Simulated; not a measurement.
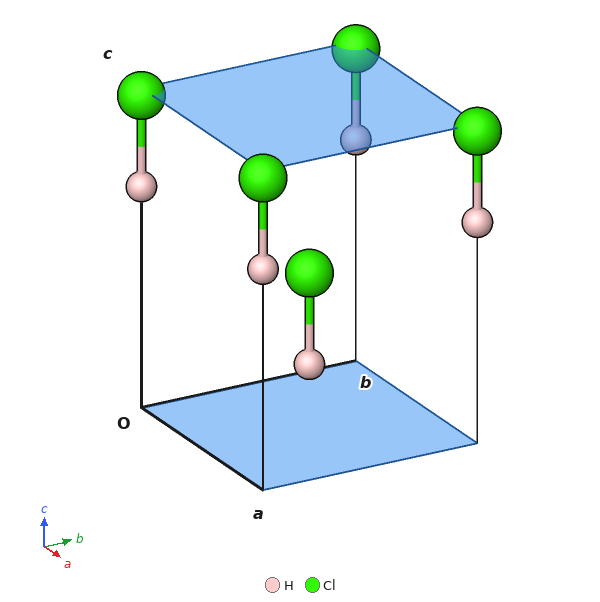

For HCl, the geometry relaxed (final pressure about 13 GPa) with DFT PBE+D3(BJ), scalar-relativistic, plane waves, PAW: every member of one family of equally spaced planes, hx + ky + lz = a whole number, that cuts the unit cell is shaded (one member passes through the origin O). All values are computed from the atomic coordinates in the standard setting (tolerance 0.002 Å).

a = 3.238 Å, b = 3.238 Å, c = 4.549 Å, α = 90.00°, β = 90.00°, γ = 90.00°.

**Index the planes.**

(0 0 1); the opposite sign names the same planes. The member next to the origin meets the axes a never, b never, c at 1.

**What is the spacing?**

d = 4.549 Å.

**Which atoms of the cell lie in these planes (within 0.03 Å)?**

No atom.

**The space group is I4mm, No. 107. How many reflections hkl are equivalent to this one (itself included), and does it occur?**

2 reflections are equivalent in the Laue class 4/mmm. The reflection is systematically absent, by the centring.

Timing: the PBE+D3(BJ) cell relaxation behind this (2 atoms in its input) took 43 s of wall time on one thread (processor not recorded). The program was a development build.
